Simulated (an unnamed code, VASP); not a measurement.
## KTaO3 in two plane-wave programs

Wanted: the spread between two codes on one cell, functional and k mesh.

Calculated with the unnamed code; plane waves, with VASP 6.6.1 beside it; zone-centre phonons at PBEsol with D3(BJ) and zone-centre phonons at r2SCAN with rVV10.

### 1. Set-up

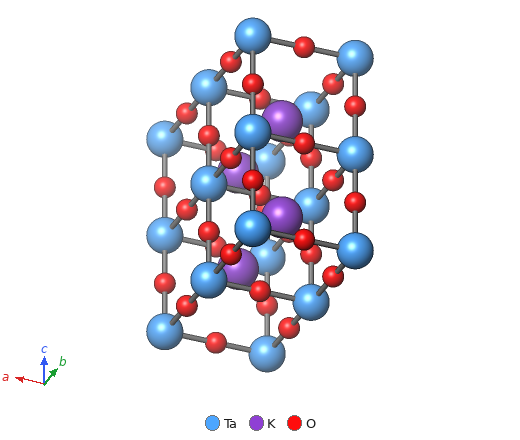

The starting structure, seen from a free direction (tantalum blue, potassium purple, oxygen red). 1×2×2 cells are drawn. Some periodic images of atoms are drawn too.

Coordinates:

```cif
data_structure
_symmetry_space_group_name_H-M 'P 1'
_symmetry_Int_Tables_number 1
_cell_length_a 3.9709
_cell_length_b 3.9709
_cell_length_c 3.9709
_cell_angle_alpha 90.000
_cell_angle_beta 90.000
_cell_angle_gamma 90.000
_cell_volume 62.61
loop_
_atom_site_label
_atom_site_type_symbol
_atom_site_fract_x
_atom_site_fract_y
_atom_site_fract_z
_atom_site_occupancy
Ta1 Ta 0.00000 0.00000 0.00000 1
K2 K 0.50000 0.50000 0.50000 1
O3 O 0.00000 0.00000 0.50000 1
O4 O 0.00000 0.50000 0.00000 1
O5 O 0.50000 0.00000 0.00000 1
```

### 2. VASP: zone-centre phonons, PBEsol with D3(BJ)

Second derivatives magnify differences that forces hide, and they need a tight electronic threshold.

Lines of VASP's logs that name or quote its potential files are left out.

File INCAR:

```
SYSTEM = KTaO3
PREC = Accurate
ENCUT = 520
EDIFF = 1E-08
NELM = 100
ISMEAR = 0
SIGMA = 0.03
LREAL = .FALSE.
ALGO = Normal
GGA = PS
IVDW = 12
NBANDS = 25
LORBIT = 11
LWAVE = .FALSE.
LCHARG = .FALSE.
KPAR = 4
IBRION = 6
NFREE = 2
POTIM = 0.015
NSW = 1
ISIF = 2
```

File POSCAR:

```
KTaO3
1.0
    3.9708861236      0.0000000000      0.0000000000
    0.0000000000      3.9708861236      0.0000000000
    0.0000000000      0.0000000000      3.9708861236
Ta K O
1 1 3
Direct
    0.0000000000      0.0000000000      0.0000000000
    0.5000000000      0.5000000000      0.5000000000
    0.0000000000      0.0000000000      0.5000000000
    0.0000000000      0.5000000000      0.0000000000
    0.5000000000      0.0000000000      0.0000000000
```

File KPOINTS:

```
Automatic mesh
0
Gamma
6 6 6
0 0 0
```

Potentials, in the order of the species: Ta_pv, K_sv and O (PBE family, release 64).

On the command line:

```sh
mpirun -np 4 vasp_std
```

Numbers of over 12 decimals in the logs are rounded to 6 here.

Log:

```text
[banner, memory and clock lines left out]
running    4 mpi-ranks, on    1 nodes
 distrk:  each k-point on    1 cores,    4 groups
 distr:  one band on    1 cores,    1 groups

 POSCAR found type information on POSCAR TaK O
 POSCAR found :  3 types and       5 ions
|                                                                             |
|               ----> ADVICE to this user running VASP <----                  |
|                                                                             |
|     You enforced a specific xc type in the INCAR file but a different       |
|     [... a line on the potential file left out ...]
|     I HOPE YOU KNOW WHAT YOU ARE DOING!                                     |
|                                                                             |

 LDA part: xc-table for (Slater+PW92), standard interpolation
 POSCAR, INCAR and KPOINTS ok, starting setup
 FFT: planning ... GRIDC
 FFT: planning ... GRID_SOFT
 FFT: planning ... GRID
 WAVECAR not read
 entering main loop
       N       E                     dE             d eps       ncg     rms          rms(c)
DAV:   1     0.323726879680E+03    0.32373E+03   -0.21058E+04  1000   0.152E+03
DAV:   2    -0.323313159791E+02   -0.35606E+03   -0.34758E+03  1201   0.431E+02
DAV:   3    -0.499970122786E+02   -0.17666E+02   -0.17603E+02  1405   0.939E+01
DAV:   4    -0.506733258316E+02   -0.67631E+00   -0.67556E+00  1663   0.115E+01
DAV:   5    -0.506787875872E+02   -0.54618E-02   -0.54612E-02  1358   0.897E-01    0.348E+01
DAV:   6    -0.431460722119E+02    0.75327E+01   -0.35299E+01  1271   0.409E+01    0.141E+01
DAV:   7    -0.429864690284E+02    0.15960E+00   -0.20260E+00  1251   0.909E+00    0.933E+00
DAV:   8    -0.429213207813E+02    0.65148E-01   -0.35997E-01  1344   0.501E+00    0.201E+00
DAV:   9    -0.429105627619E+02    0.10758E-01   -0.29136E-02  1271   0.129E+00    0.262E-01
DAV:  10    -0.429095450528E+02    0.10177E-02   -0.93231E-03  1421   0.656E-01    0.496E-02
DAV:  11    -0.429095576606E+02   -0.12608E-04   -0.49397E-04  1342   0.155E-01    0.285E-02
DAV:  12    -0.429095786627E+02   -0.21002E-04   -0.38444E-05  1510   0.492E-02    0.753E-03
DAV:  13    -0.429095775278E+02    0.11348E-05   -0.45323E-06  1286   0.167E-02    0.544E-03
DAV:  14    -0.429095773963E+02    0.13149E-06   -0.92813E-07  1342   0.594E-03    0.159E-03
DAV:  15    -0.429095774358E+02   -0.39492E-07   -0.11960E-07  1286   0.248E-03    0.530E-04
DAV:  16    -0.429095773936E+02    0.42260E-07   -0.17407E-08  1031   0.994E-04    0.138E-04
DAV:  17    -0.429095773895E+02    0.40486E-08   -0.12952E-09   794   0.284E-04
   1 F= -.44072111E+02 E0= -.44072111E+02  d E =-.347567E-12
[... from here on, the cycles between the ionic steps are left out ...]
   2 F= -.44071746E+02 E0= -.44071746E+02  d E =-.312836E-35
   3 F= -.44071746E+02 E0= -.44071746E+02  d E =-.478036E-30
   4 F= -.44071651E+02 E0= -.44071651E+02  d E =-.915805E-28
   5 F= -.44071651E+02 E0= -.44071651E+02  d E =-.860428E-27
   6 F= -.44071613E+02 E0= -.44071613E+02  d E =-.255284E-26
   7 F= -.44071613E+02 E0= -.44071613E+02  d E =-.333558E-26
   8 F= -.44070587E+02 E0= -.44070587E+02  d E =-.371297E-26
 Finite differences progress:
  Degree of freedom:   4/  4
  Displacement:        1/  2
  Total:               7/  8
 bond charge predicted
       N       E                     dE             d eps       ncg     rms          rms(c)
DAV:   1    -0.429067189621E+02    0.13348E-02   -0.40541E+00  2005   0.108E+01    0.326E-01
DAV:   2    -0.429088578906E+02   -0.21389E-02   -0.51355E-02  2353   0.131E+00    0.166E-01
DAV:   3    -0.429080603904E+02    0.79750E-03   -0.29712E-03  2508   0.345E-01    0.669E-02
DAV:   4    -0.429080586773E+02    0.17132E-05   -0.42361E-04  2472   0.119E-01    0.348E-02
DAV:   5    -0.429080547408E+02    0.39365E-05   -0.15543E-05  2589   0.294E-02    0.155E-02
DAV:   6    -0.429080538396E+02    0.90120E-06   -0.30410E-06  2537   0.141E-02    0.358E-03
DAV:   7    -0.429080537647E+02    0.74880E-07   -0.56947E-07  2448   0.528E-03    0.135E-03
DAV:   8    -0.429080537760E+02   -0.11294E-07   -0.83052E-08  2596   0.207E-03    0.488E-04
DAV:   9    -0.429080537795E+02   -0.35125E-08   -0.11819E-08  1931   0.732E-04
   9 F= -.44070587E+02 E0= -.44070587E+02  d E =-.375432E-26
 Finite differences progress:
  Degree of freedom:   4/  4
  Displacement:        2/  2
  Total:               8/  8
```

From OUTCAR (step 2):

```text
ion  position               nearest neighbor table
   1  0.000  0.000  0.000-   3 1.99   4 1.99   5 1.99   3 1.99   4 1.99   5 1.99   2 3.44   2 3.44
                             2 3.44   2 3.44   2 3.44   2 3.44   2 3.44   2 3.44
   2  0.500  0.500  0.500-   3 2.81   4 2.81   5 2.81   4 2.81   5 2.81   3 2.81   5 2.81   5 2.81
                             3 2.81   4 2.81   4 2.81   3 2.81   1 3.44   1 3.44   1 3.44   1 3.44
   3  0.000  0.000  0.500-   1 1.99   1 1.99   2 2.81   2 2.81   2 2.81   2 2.81
   4  0.000  0.500  0.000-   1 1.99   1 1.99   2 2.81   2 2.81   2 2.81   2 2.81
   5  0.500  0.000  0.000-   1 1.99   1 1.99   2 2.81   2 2.81   2 2.81   2 2.81

  LATTYP: Found a simple cubic cell.
 ALAT       =     3.9708861236

 Subroutine GETGRP returns: Found 48 space group operations
 (whereof 48 operations were pure point group operations)

The static configuration has the point symmetry O_h .

 Found     20 irreducible k-points:

   k-points           NKPTS =     20   k-points in BZ     NKDIM =     20   number of bands    NBANDS=     25

   dimension x,y,z NGX =    30 NGY =   30 NGZ =   30
   dimension x,y,z NGXF=    60 NGYF=   60 NGZF=   60

   ENCUT  =  520.0 eV  38.22 Ry    6.18 a.u.   7.38  7.38  7.38*2*pi/ulx,y,z

   NELECT =      38.0000    total number of electrons

 k-points in reciprocal lattice and weights: Automatic mesh
   0.00000000  0.00000000  0.00000000       0.005
   0.16666667  0.00000000  0.00000000       0.028
   0.33333333  0.00000000  0.00000000       0.028
   0.50000000  0.00000000  0.00000000       0.014
   0.16666667  0.16666667  0.00000000       0.056
   0.33333333  0.16666667  0.00000000       0.111
   0.50000000  0.16666667  0.00000000       0.056
   0.33333333  0.33333333  0.00000000       0.056
   0.50000000  0.33333333  0.00000000       0.056
[...]
0.50000000  0.50000000  0.33333333       0.028
   0.50000000  0.50000000  0.50000000       0.005

 Edisp (eV)   -1.16253

 average (electrostatic) potential at core
       1 -40.2993       2 -32.4337       3 -71.7778       4 -71.7755       5 -71.7755

 E-fermi :   1.9713

 k-point     1 :       0.0000    0.0000    0.0000
  band No.  band energies     occupation
    ...
     15       0.6571      2.00000
     16       0.6593      2.00000
     17       1.1357      2.00000
     18       1.1363      2.00000
     19       1.1363      2.00000
     20       3.8625      0.00000
     21       3.8648      0.00000
     22       3.8648      0.00000
     23       8.3004      0.00000
     24       8.6639      0.00000
    ...

 k-point     2 :       0.1667    0.0000    0.0000
  band No.  band energies     occupation
    ...
     15       0.2459      2.00000
     16       0.4349      2.00000
     17       0.5297      2.00000
     18       1.0177      2.00000
     19       1.0187      2.00000
     20       3.9055      0.00000
     21       4.6926      0.00000
     22       4.6935      0.00000
     23       8.6799      0.00000
     24       8.7529      0.00000
    ...

 k-point     3 :       0.3333    0.0000    0.0000
  band No.  band energies     occupation
    ...
     15      -0.3734      2.00000
     16      -0.2303      2.00000
     17       0.2871      2.00000
     18       0.9319      2.00000
     19       0.9328      2.00000
     20       3.9897      0.00000
     21       6.1138      0.00000
     22       6.1139      0.00000
     23       8.6997      0.00000
     24       9.6883      0.00000
    ...

 POSITION                                       TOTAL-FORCE (eV/Angst)
 -----------------------------------------------------------------------------------
      0.00000      0.00000      0.00000        -0.000000      0.000000     -0.032816
      1.98544      1.98544      1.98544        -0.000000      0.000000     -0.010624
      0.00000      0.00000      1.97044         0.000000      0.000000      0.203721
      0.00000      1.98544      0.00000        -0.000000      0.000000     -0.080141
      1.98544      0.00000      0.00000        -0.000000      0.000000     -0.080141
 -----------------------------------------------------------------------------------
    total drift:                               -0.000000     -0.000000     -0.000274

  FREE ENERGIE OF THE ION-ELECTRON SYSTEM (eV)
  ---------------------------------------------------
  free  energy   TOTEN  =       -44.0705870220 eV

  energy  without entropy=      -44.0705870220  energy(sigma->0) =      -44.07058702

 Eigenvectors and eigenvalues of the dynamical matrix
 ----------------------------------------------------

   1 f  =   16.610567 THz   104.367269 2PiTHz  554.068865 cm-1    68.695753 meV
             X         Y         Z           dx          dy          dz
      0.000000  0.000000  0.000000    -0.000000   -0.000000   -0.039128
      1.985443  1.985443  1.985443    -0.000000   -0.000000   -0.008671
      0.000000  0.000000  1.985443    -0.000000   -0.000000    0.861194
      0.000000  1.985443  0.000000    -0.000000    0.000000   -0.358286
      1.985443  0.000000  0.000000     0.000000   -0.000000   -0.358286

   2 f  =   16.610567 THz   104.367269 2PiTHz  554.068865 cm-1    68.695753 meV
             X         Y         Z           dx          dy          dz
      0.000000  0.000000  0.000000     0.017614   -0.034939    0.000000
      1.985443  1.985443  1.985443     0.003903   -0.007743   -0.000000
      0.000000  0.000000  1.985443     0.161287   -0.319931    0.000000
      0.000000  1.985443  0.000000     0.161287    0.769001    0.000000
      1.985443  0.000000  0.000000    -0.387676   -0.319931   -0.000000

   3 f  =   16.610567 THz   104.367269 2PiTHz  554.068865 cm-1    68.695753 meV
             X         Y         Z           dx          dy          dz
      0.000000  0.000000  0.000000    -0.034939   -0.017614    0.000000
      1.985443  1.985443  1.985443    -0.007743   -0.003903   -0.000000
      0.000000  0.000000  1.985443    -0.319931   -0.161287   -0.000000
      0.000000  1.985443  0.000000    -0.319931    0.387676    0.000000
      1.985443  0.000000  0.000000     0.769001   -0.161287    0.000000

   4 f  =    7.482175 THz    47.011892 2PiTHz  249.578493 cm-1    30.943775 meV
             X         Y         Z           dx          dy          dz
      0.000000  0.000000  0.000000     0.000000    0.000000   -0.000000
      1.985443  1.985443  1.985443     0.000000    0.000000    0.000000
      0.000000  0.000000  1.985443     0.429126   -0.561345   -0.000000
      0.000000  1.985443  0.000000    -0.429126   -0.000000   -0.027254
      1.985443  0.000000  0.000000    -0.000000    0.561345    0.027254

   5 f  =    7.482175 THz    47.011892 2PiTHz  249.578493 cm-1    30.943775 meV
             X         Y         Z           dx          dy          dz
      0.000000  0.000000  0.000000     0.000000   -0.000000    0.000000
      1.985443  1.985443  1.985443    -0.000000    0.000000    0.000000
      0.000000  0.000000  1.985443     0.561728    0.429488   -0.000000
      0.000000  1.985443  0.000000    -0.561728   -0.000000   -0.001431
      1.985443  0.000000  0.000000     0.000000   -0.429488    0.001431

   6 f  =    7.482175 THz    47.011892 2PiTHz  249.578493 cm-1    30.943775 meV
             X         Y         Z           dx          dy          dz
      0.000000  0.000000  0.000000     0.000000    0.000000   -0.000000
      1.985443  1.985443  1.985443     0.000000    0.000000    0.000000
      0.000000  0.000000  1.985443     0.017690   -0.020782   -0.000000
      0.000000  1.985443  0.000000    -0.017690   -0.000000    0.706580
      1.985443  0.000000  0.000000    -0.000000    0.020782   -0.706580

   7 f  =    5.610933 THz    35.254529 2PiTHz  187.160567 cm-1    23.204942 meV
             X         Y         Z           dx          dy          dz
      0.000000  0.000000  0.000000    -0.161591   -0.093552   -0.078886
      1.985443  1.985443  1.985443     0.709193    0.410583    0.346214
      0.000000  0.000000  1.985443    -0.198790   -0.115088   -0.080847
      0.000000  1.985443  0.000000    -0.198790   -0.095878   -0.097045
      1.985443  0.000000  0.000000    -0.165608   -0.115088   -0.097045

   8 f  =    5.610933 THz    35.254529 2PiTHz  187.160567 cm-1    23.204942 meV
             X         Y         Z           dx          dy          dz
      0.000000  0.000000  0.000000     0.103528   -0.174179   -0.005505
      1.985443  1.985443  1.985443    -0.454363    0.764440    0.024162
      0.000000  0.000000  1.985443     0.127360   -0.214276   -0.005642
      0.000000  1.985443  0.000000     0.127360   -0.178509   -0.006773
      1.985443  0.000000  0.000000     0.106101   -0.214276   -0.006773

   9 f  =    5.610933 THz    35.254529 2PiTHz  187.160567 cm-1    23.204942 meV
             X         Y         Z           dx          dy          dz
      0.000000  0.000000  0.000000    -0.065246   -0.044679    0.186637
      1.985443  1.985443  1.985443     0.286351    0.196090   -0.819115
      0.000000  0.000000  1.985443    -0.080266   -0.054965    0.191277
      0.000000  1.985443  0.000000    -0.080266   -0.045790    0.229602
      1.985443  0.000000  0.000000    -0.066868   -0.054965    0.229602

  10 f  =    3.094736 THz    19.444800 2PiTHz  103.229281 cm-1    12.798794 meV
             X         Y         Z           dx          dy          dz
      0.000000  0.000000  0.000000     0.435052    0.306412   -0.053741
      1.985443  1.985443  1.985443    -0.202912   -0.142913    0.025065
      0.000000  0.000000  1.985443    -0.405582   -0.285656    0.039497
      0.000000  1.985443  0.000000    -0.405582   -0.225203    0.050100
      1.985443  0.000000  0.000000    -0.319749   -0.285656    0.050100

  11 f  =    3.094736 THz    19.444800 2PiTHz  103.229281 cm-1    12.798794 meV
             X         Y         Z           dx          dy          dz
      0.000000  0.000000  0.000000     0.308571   -0.436774    0.007660
      1.985443  1.985443  1.985443    -0.143920    0.203715   -0.003572
      0.000000  0.000000  1.985443    -0.287669    0.407187   -0.005630
      0.000000  1.985443  0.000000    -0.287669    0.321014   -0.007141
      1.985443  0.000000  0.000000    -0.226790    0.407187   -0.007141

  12 f  =    3.094736 THz    19.444800 2PiTHz  103.229281 cm-1    12.798794 meV
             X         Y         Z           dx          dy          dz
      0.000000  0.000000  0.000000     0.039499    0.037236    0.532071
      1.985443  1.985443  1.985443    -0.018423   -0.017367   -0.248163
      0.000000  0.000000  1.985443    -0.036824   -0.034714   -0.391055
      0.000000  1.985443  0.000000    -0.036824   -0.027367   -0.496029
      1.985443  0.000000  0.000000    -0.029031   -0.034714   -0.496029

  13 f/i=    0.014463 THz     0.090876 2PiTHz    0.482447 cm-1     0.059816 meV
             X         Y         Z           dx          dy          dz
      0.000000  0.000000  0.000000     0.000411   -0.000169    0.819351
      1.985443  1.985443  1.985443     0.000192   -0.000079    0.382494
      0.000000  0.000000  1.985443     0.000124   -0.000051    0.246321
      0.000000  1.985443  0.000000     0.000124   -0.000051    0.246666
      1.985443  0.000000  0.000000     0.000124   -0.000051    0.246666

  14 f/i=    0.014463 THz     0.090876 2PiTHz    0.482447 cm-1     0.059816 meV
             X         Y         Z           dx          dy          dz
      0.000000  0.000000  0.000000     0.752327   -0.324562   -0.000444
      1.985443  1.985443  1.985443     0.351206   -0.151514   -0.000207
      0.000000  0.000000  1.985443     0.226489   -0.097710   -0.000134
      0.000000  1.985443  0.000000     0.226489   -0.097573   -0.000134
      1.985443  0.000000  0.000000     0.226171   -0.097710   -0.000134

  15 f/i=    0.014463 THz     0.090876 2PiTHz    0.482447 cm-1     0.059816 meV
             X         Y         Z           dx          dy          dz
      0.000000  0.000000  0.000000     0.324562    0.752327   -0.000008
      1.985443  1.985443  1.985443     0.151514    0.351206   -0.000004
      0.000000  0.000000  1.985443     0.097710    0.226489   -0.000002
      0.000000  1.985443  0.000000     0.097710    0.226172   -0.000002
      1.985443  0.000000  0.000000     0.097573    0.226489   -0.000002

 ELASTIC MODULI CONTR FROM IONIC RELAXATION (kBar)
 Direction    XX          YY          ZZ          XY          YZ          ZX
 --------------------------------------------------------------------------------
 XX           0.0000      0.0000      0.0000      0.0000      0.0000      0.0000
 YY           0.0000      0.0000      0.0000      0.0000      0.0000      0.0000
 ZZ           0.0000      0.0000      0.0000      0.0000      0.0000      0.0000
 XY           0.0000      0.0000      0.0000      0.0000      0.0000      0.0000
 YZ           0.0000      0.0000      0.0000      0.0000      0.0000      0.0000
 ZX           0.0000      0.0000      0.0000      0.0000      0.0000      0.0000
 --------------------------------------------------------------------------------

 total charge
# of ion       s       p       d       tot
------------------------------------------
    1        0.354   6.372   2.094   8.819
    2        1.961   5.588   0.051   7.599
    3        1.559   3.509   0.000   5.067
    4        1.559   3.509   0.000   5.067
    5        1.559   3.509   0.000   5.067
--------------------------------------------------
tot          6.990  22.486   2.145  31.621

[... 3 further parts left out ...]
```

(Continued in part 2 of 2.)

[Lines on the potential files, build, host, timing and source positions are cut from VASP's logs without a mark.]

[Logs are printed without paths, hosts, clocks, repeated set-up lines and the standing remarks that a program may print on its own settings, such as how far it seeks lower states.]

[Hosts, paths, dates, database ids (printed as entryN), source tags and the programs' standing remarks are cut or masked in the printed files.]
